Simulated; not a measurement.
**Energy of ZrS₂ along a strain of the cell**

System: ZrS₂ (P-3m1, 3 atoms in the cell).
Method: DFT LDA, scalar-relativistic, plane waves, PAW, PAW set soft_1, no spin polarisation.

The 6 runs differ only in the geometry, by a strain of the cell at fixed fractional positions. Against run 4, the strain is εzz = η. The structure derives from an entry of the Crystallography Open Database.

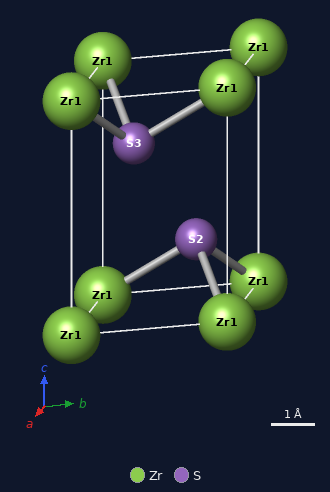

Figure 1. The structure of run 4 (ball-and-stick view of the cell of the calculation, seen slightly off an axis; atoms are numbered from 1 in the order of the input).

### Input of run 4
```yaml
crystal:
  lattice:
    - [3.8475, 0.0, 0.0]
    - [-1.92375, 3.3320327411, 0.0]
    - [0.0, 0.0, 5.6490878706]
  atoms:
    - { symbol: Zr, position: [0.0, 0.0, 0.0] }
    - { symbol: S, position: [0.3333333333, 0.6666666667, 0.2570116239] }
    - { symbol: S, position: [0.6666666667, 0.3333333333, 0.7429883761] }
basis:
  ecutwfc: 420
kpoints:
  mp_grid: { grid: [12, 12, 6] }
hamiltonian:
  xc: lda
  pseudopotentials: { kind: paw, paw: { folder: soft_1 } }
scf:
  occupations: { method: gaussian, width: 0.05 }
output:
  forces: true
  stress: true
  eigenvalues: true
```

Command:
```bash
dft run input.yaml --threads 1 --pin off --max-ram 2048MiB --backend cpu --events-out ev --progress --plain --runs-dir out
```

Run 2 differs from it as follows:
```diff
-    - [0.0, 0.0, 5.6490878706]
+    - [0.0, 0.0, 5.1972]
```

### Results, with one run withheld

```tsv
run	strain parameter η (%)	free energy per atom, from the lowest run given (meV)	pressure (GPa)	gap on the mesh (eV)
1	−12.0000	15.74	−2.64	0.30
2	−7.9993	?	?	?
3	−4.0004	0.00	−9.07	0.53
4	0.0000	32.18	−11.37	0.60
5	7.9997	162.19	−14.65	0.66
6	12.0004	255.32	−15.78	0.70
```

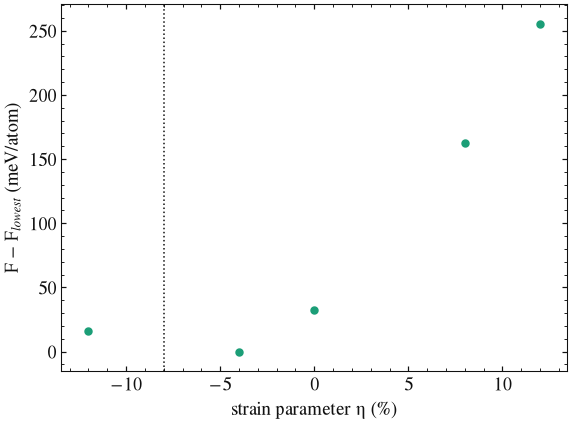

Figure 2. Free energy per atom of the runs given; the dotted line marks run 2.

What should run 2 give?

A cubic polynomial in the coordinate, fitted to the 5 runs given, misses them by at most 0.13 meV per atom. With x = η − 0.7999, it reads F = 41.28 + 12.107 x + 0.70194 x² − 0.0068708 x³ (meV per atom). At run 2 it gives −6.22 meV per atom, and the run itself gives −6.56. The fit has its minimum at η = −6.9437 %. The gap on the mesh goes, without turning, from 0.30 eV in run 1 to 0.70 eV in run 6; run 2 has 0.43 eV. These are gaps of this functional on this mesh, which can miss the band edges; they aren't the measured gap.

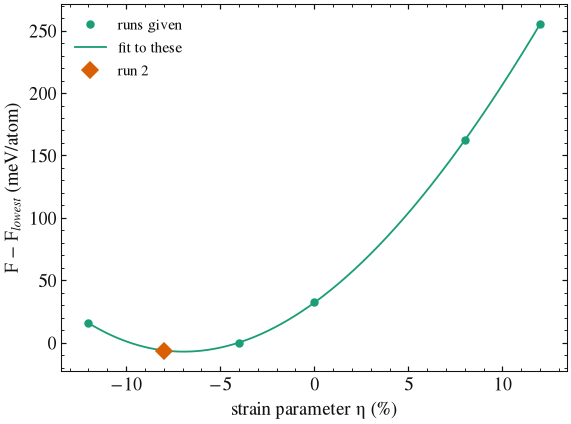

Figure 3. The fit and the withheld run.

### Output, shortened to warnings, some set-up lines, iterations and results (run 2)
```
Warning: [file] the record states the generating functional pbe (its physics header spells it `PBE`), which answers neither for hamiltonian.xc's functional nor for the lda family's — results may be inconsistent (PPs are generated against a specific XC)
Warning: [file] the record states the generating functional pbe (its physics header spells it `PBE`), which answers neither for hamiltonian.xc's functional nor for the lda family's — results may be inconsistent (PPs are generated against a specific XC)
Basis set: ecut = 420 eV, 1301 PW (Γ)
Symmetry: 12 space group operations
k-points: 100 of 864
Initial density: superposition of atomic densities (chi_scale 0.1, normalization cell, long waves kept (reshape's long-wave potential 0.02 eV rms))
[...]
SCF iter   1: F=—  HF=-5821.771827 eV  |F-HF|=—  |Δ(HF+E_count)|=         —  Δρ=4.26e-2  dr2=3.08e0  ethr=3.10e-3  ⟨swp⟩=6.1  Hψ=9847  notcnv=0
SCF iter   2: F=—  HF=-5821.249525 eV  |F-HF|=—  |Δ(HF+E_count)|=   5.22e-1  Δρ=2.32e-2  dr2=9.76e-1  ethr=3.10e-3  ⟨swp⟩=2.7  Hψ=2876  notcnv=0
SCF iter   3: F=—  HF=-5821.003310 eV  |F-HF|=—  |Δ(HF+E_count)|=   2.46e-1  Δρ=8.04e-3  dr2=1.01e-1  ethr=3.10e-3  ⟨swp⟩=2.2  Hψ=2643  notcnv=0
SCF iter   4: F=—  HF=-5820.982985 eV  |F-HF|=—  |Δ(HF+E_count)|=   2.03e-2  Δρ=2.93e-3  dr2=7.99e-3  ethr=4.20e-4  ⟨swp⟩=2.7  Hψ=2619  notcnv=0
SCF iter   5: F=—  HF=-5820.981634 eV  |F-HF|=—  |Δ(HF+E_count)|=   1.35e-3  Δρ=5.19e-4  dr2=3.79e-4  ethr=3.33e-5  ⟨swp⟩=2.3  Hψ=2421  notcnv=0
SCF iter   6: F=—  HF=-5820.981678 eV  |F-HF|=—  |Δ(HF+E_count)|=   4.35e-5  Δρ=1.41e-4  dr2=2.03e-5  ethr=1.58e-6  ⟨swp⟩=2.2  Hψ=2372  notcnv=0
SCF iter   7: F=—  HF=-5820.981678 eV  |F-HF|=—  |Δ(HF+E_count)|=   1.24e-8  Δρ=3.17e-5  dr2=1.08e-6  ethr=8.47e-8  ⟨swp⟩=2.1  Hψ=2251  notcnv=0
SCF iter   8: F=-5820.981678 eV  HF=-5820.981678 eV  |F-HF|=7.70e-10  |Δ(HF+E_count)|=   2.75e-7  Δρ=8.20e-6  dr2=6.08e-8  ethr=4.17e-10  ⟨swp⟩=7.8  Hψ=8635  notcnv=0
SCF 1 converged in 8 iterations: F = -5820.981678 eV  dr2 = 6.08e-8
SCF converged after 8 iterations
Free energy (F): -5820.981678 eV
Harris-Foulkes:  -5820.981678 eV  (|F-HF|=7.70e-10)
Internal energy: -5820.981678 eV  (E = F + TS)
E sigma→0 (E₀):  -5820.981678 eV
Fermi energy:    8.169439 eV
--- Per-component energies (eV) ---
  E_band       = -160.523686
  E_kinetic    = 525.335823
  E_local      = -1137.033158  (includes V_loc(G=0)·N_el)
  E_nonlocal   = 147.727549
  E_hartree    = 384.106495
  E_xc         = -329.573061
  E_vxc        = -347.800086  (∫ρ·V_xc dr)
  E_paw        = -4011.891467  (= ΣΔE_a)
  E_vpaw       = -116.966740  (= ΣTr[D̂ρ^β])
  E_aug_tail   = -0.000023  (compensation charges beyond the density's cutoff)
  E_ewald      = -1400.330630
  E_core_change = 0.676796  (= ΣΔE_core)
  E_smearing   = -0.000000  (= −TS)
  E_closure    = 0.000000  (closes the sum)
  Σ components = -5820.981678   (vs F -5820.981678, Δ=0.00e0)
--- Forces (eV/Å), atoms counted from 1 ---
  atom   1  Zr     0.00000000     0.00000000     0.00000000
  atom   2  S     -0.00000000     0.00000000    -0.29717659
  atom   3  S      0.00000000    -0.00000000     0.29717659
  max |Σ_I F_I| component: 5.55e-17 eV/Å
--- Stress (GPa, compression-positive) ---
       -9.904330       0.000000       0.000000
        0.000000      -9.904330      -0.000000
        0.000000      -0.000000       1.210685
  P = ⅓ Tr σ = -6.1993 GPa (-61.993 kbar)
```

Warnings of the run: the PAW datasets were made with another functional.

Timing: 6 timed runs behind this (LDA single point; inputs of 3 atoms) took 11 to 13 s of wall time each (median 13 s), on one thread of Arm Neoverse N1. The hosts were shared with other jobs. The program was a development build.
